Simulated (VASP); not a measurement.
# Atoms in WSi₂

WSi₂, tetragonal, space group I4/mmm (No. 139); a = 3.209 Å and c = 7.793 Å. Cell and atoms were relaxed with r²SCAN in VASP.

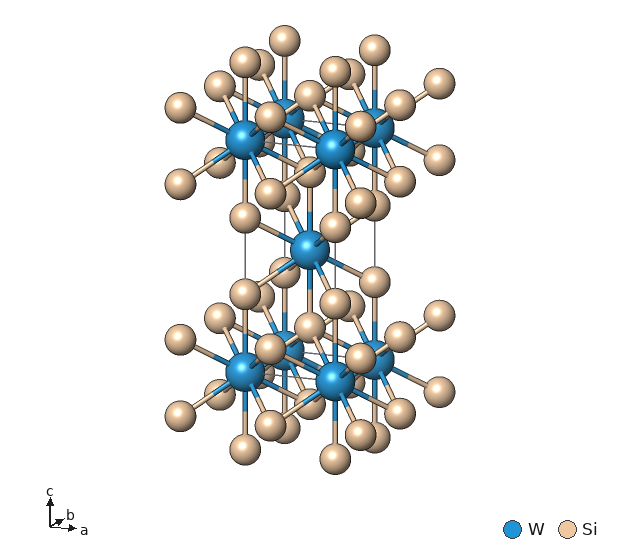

Atoms beyond the cell are drawn where they complete the neighbours of those inside.

## Questions

1. How many Si atoms surround each W, and how far away?
2. And seen from Si: to which atoms is it bound?
3. Which formula do these two numbers give?

## Answers

1. Ten Si, 2.61 Å away.
2. To five W.
3. Each W has 10 bonds to Si and each Si has 5 to W, so there are 10/5 = 2 Si for each W: WSi₂.

Measured cost: 1.8 min on 4 MPI ranks of Intel Xeon 6975P-C (Granite Rapids), shared host (VASP, cell relaxation, r2SCAN, Si2W, 3 atoms, k-mesh 10×10×10, cutoff 520 eV).
